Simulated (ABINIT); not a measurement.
Related calculations, starting from CdS (Hawleyite).

Symmetry: F-43m, No. 216, cubic system. Conventional cell: a = 5.833 Å, b = 5.833 Å, c = 5.833 Å, α = 90.00°, β = 90.00°, γ = 90.00°. Cd has 4 S at 2.53 Å nearest. S has 4 Cd at 2.53 Å nearest. Farther neighbours and most contacts between anions are not listed.

```xyz
2
Lattice="0.0000 2.9165 2.9165 2.9165 0.0000 2.9165 2.9165 2.9165 0.0000" Properties=species:S:1:pos:R:3 pbc="T T T"
Cd    0.0000    0.0000    0.0000
S     1.4582    1.4583    1.4582
```

The cell and positions come from the Crystallography Open Database and are kept as given unless a step says otherwise.

G0W0 on LDA (4×4×4 mesh, Godby-Needs plasmon pole), bands and screening cutoff raised together. Program: ABINIT 10.8.3.

| run | 1000 / bands | G0W0 gap (eV) |
| --- | --- | --- |
| 374 bands, screening to 466.9 eV | 2.674 | 2.166 |
| 256 bands, screening to 359.2 eV | 3.906 | 2.141 |
| 171 bands, screening to 269.4 eV | 5.848 | 2.106 |
| 78 bands, screening to 149.7 eV | 12.82 | 2.017 |

Fit the values against 1000 / bands by a straight line and predict the withheld run, 117 bands, screening to 203.5 eV (1000 / bands = 8.547). How good is the prediction?

Least squares: the means are x = 6.312 and y = 2.107 eV; Σ(x − x̄)(y − ȳ) = -0.8818 and Σ(x − x̄)² = 61.6, so the slope is -0.01431.

G0W0: 2.198 −0.01431 x eV, with an r.m.s. residual of 0.005 eV. It predicts 2.076 eV; the run gave 2.063 eV, a miss of −0.013 eV, 9 % of the range of the series. The form holds roughly.

With all rows in place the slope between neighbours lies between -0.02028 and -0.01076, so the series is no line and its intercept is not to be trusted; the two rows nearest to it give 2.220 eV.

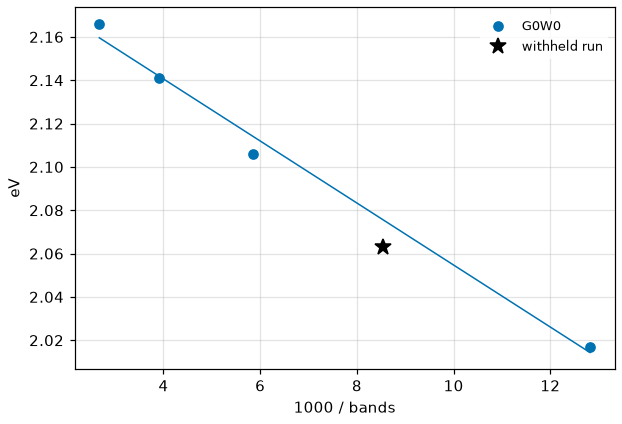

The fit and the withheld run.

Limits: not at the basis limit; no spin-orbit coupling; coarse k mesh.

Measured cost of this study's runs, whether or not they are used above (ABINIT, LDA, CdS, 2 atoms, cutoff 47 Ha), all on 4 MPI ranks of Arm Neoverse V2, shared host:

| run | k-mesh | bands | screening cutoff | frequencies | wall time |
| --- | --- | --- | --- | --- | --- |
| SCF | 6×6×6 | – | – | – | 18 s |
| states at fixed density | 4×4×4 | 589 | – | – | 9.5 min |
| screening | 4×4×4 | 78 | 5.5 Ha | plasmon pole | 28 s |
| G0W0 self-energy | 4×4×4 | 78 | 5.5 Ha | plasmon pole | 9.1 s |
| screening | 4×4×4 | 117 | 7.5 Ha | plasmon pole | 53 s |
| G0W0 self-energy | 4×4×4 | 117 | 7.5 Ha | plasmon pole | 26 s |
| screening | 4×4×4 | 171 | 9.9 Ha | plasmon pole | 1.9 min |
| G0W0 self-energy | 4×4×4 | 171 | 9.9 Ha | plasmon pole | 83 s |
| screening | 4×4×4 | 256 | 13.2 Ha | plasmon pole | 4.9 min |
| G0W0 self-energy | 4×4×4 | 256 | 13.2 Ha | plasmon pole | 3.9 min |
| screening | 4×4×4 | 374 | 17.2 Ha | plasmon pole | 13 min |
| G0W0 self-energy | 4×4×4 | 374 | 17.2 Ha | plasmon pole | 13 min |

Each time is that of one step. Some steps read the files of earlier runs, which need not all be listed here.

[Paths, hosts, dates, memory and timing lines, banners, echoed tables and standing remarks are left out of the program output.]

[Logs are printed without paths, hosts, clocks, repeated set-up lines and the standing remarks that a program may print on its own settings, such as how far it seeks lower states.]

[Runs of the session that timed out or met a known fault of the program may be left out.]

[Hosts, paths, dates, database ids (printed as entryN), source tags and the programs' standing remarks are cut or masked in the printed files.]

[G0W0 gaps are taken among the corrected bands and points alone; a level outside them can change the order at an edge.]

[Where the unnamed code stands beside ABINIT at settings called matched, ABINIT's density can come from a denser mesh and the files from another edition; pairs whose starting gaps differed by over 0.03 eV were left out, so agreement reads better than it is.]
